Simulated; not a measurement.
**CH5BN: single-point calculation**

System: CH5BN, multiplicity 2.
Method: UKS wB97M-V/def2-TZVPP.

The geometry is a minimum found at another level. The geometry comes from this level: PBE0-D4/def2-TZVP.

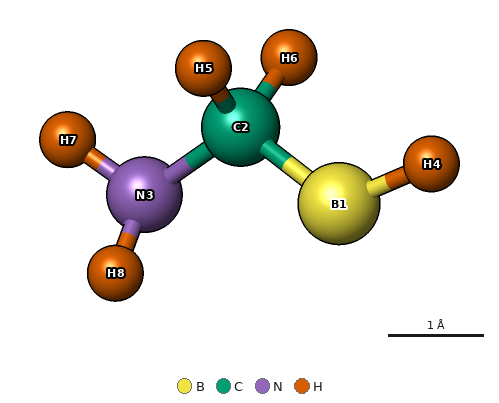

The structure (ball-and-stick view, seen at a tilt; atoms are numbered from 1 in the order of the input).

### The input
```yaml
crystal:
  periodic: [false, false, false]
  atoms:
    - {symbol: B, position_ang: [-1.309023, 0.051081, -0.673319]}
    - {symbol: C, position_ang: [-0.007910, 0.292467, 0.093362]}
    - {symbol: N, position_ang: [0.699801, -0.842826, 0.646077]}
    - {symbol: H, position_ang: [-2.078962, 0.873866, -1.067391]}
    - {symbol: H, position_ang: [0.544473, 0.845194, -0.708772]}
    - {symbol: H, position_ang: [-0.168962, 1.056449, 0.868627]}
    - {symbol: H, position_ang: [1.674967, -0.635551, 0.813925]}
    - {symbol: H, position_ang: [0.645626, -1.640669, 0.027491]}
basis:
  gaussian: {orbitals: def2-TZVPP}
magnetization: {spin_polarized: true, initial_magnetization: 1}
hamiltonian: {xc: {name: wB97M-V}}
```

Machine: 2 threads of Arm Neoverse N1, 23 GiB of memory available, shared host.

Command:
```bash
dft run in.yaml --threads 2 --pin off --events-out ev --progress --plain --max-ram 4352MiB
```

### What the program printed
```
Functional definition: wB97M-V
  name "wB97M-V"
  cite "Mardirossian & Head-Gordon, J. Chem. Phys. 144, 214110 (2016) doi:10.1063/1.4952647"
  cite "Becke, J. Chem. Phys. 107, 8554 (1997) doi:10.1063/1.475007"
  cite "Vydrov & Van Voorhis, J. Chem. Phys. 133, 244103 (2010) doi:10.1063/1.3521275"
  # Of w^i u^j: cxij and so on, Table III.
  parameter omega = 0.3/bohr
  parameter cx = 0.15
  parameter cx01 = 1.007
  parameter cx10 = 0.259
  parameter css00 = 0.443
  parameter css04 = -1.437
  parameter css10 = -4.535
  parameter css20 = -3.390
  parameter css43 = 4.278
  parameter cos00 = 1.000
  parameter cos10 = 1.358
  parameter cos20 = 2.924
  parameter cos21 = -8.812
  parameter cos60 = -1.390
  parameter cos61 = 9.142
  parameter b = 6.0
  parameter c = 0.01
  gx(w, u) = 1 - cx + cx01*u + cx10*w
  gss(w, u) = css00 + css04*u^4 + css10*w + css20*w^2 + css43*w^4*u^3
  gos(w, u) = cos00 + cos10*w + (cos20 + cos21*u)*w^2 + (cos60 + cos61*u)*w^6
  exchange = spin_sum(e_x_unif_sr(omega)*gx(b97_w, b97_u_x)) + cx*exact_x_sr(omega) + exact_x_lr(omega)
  correlation = spin_sum(e_c_pw_mod_same_spin*gss(b97_w, b97_u_same))
      + integral(e_c_pw_mod_opposite_spin*gos(b97_w_opposite, b97_u_opposite)) + vv10(b, c)
799 factors; their error is unknown
220 factors; integrals over basis functions are off by at most 1.2e-5 eV
mean field evaluation 1: about -3276.6635 eV, gradient 3.3e1 eV
mean field evaluation 2: about -3277.6980 eV, gradient 3.0e1 eV
mean field evaluation 4: about -3281.3718 eV, gradient 1.2e0 eV
mean field evaluation 8: about -3281.3877 eV, gradient 4.2e-2 eV
mean field evaluation 16: about -3281.3762 eV, gradient 6.5e-3 eV
mean field -3281.37621545 eV, -120.5883517212 hartree, gradient 2.7e-5 eV, S^2 0.751343; 0 other end points of the search recorded, 0 dependent functions left out
reference -3281.37626054 eV, -120.5883533782 hartree; 12, 11 occupied and 151, 152 virtual orbitals, 799 factors
Total energy: -3281.37626054 eV, -120.5883533782 hartree
```

### Results in brief

| quantity | value |
| --- | --- |
| outcome | converged |
| total energy | −3281.3763 eV |
| ⟨S²⟩ | 0.751 |
| SCF solution under orbital rotations | stable |
| wall time | 16 s (CPU time 30 s) |
| peak memory | 0.44 GiB |
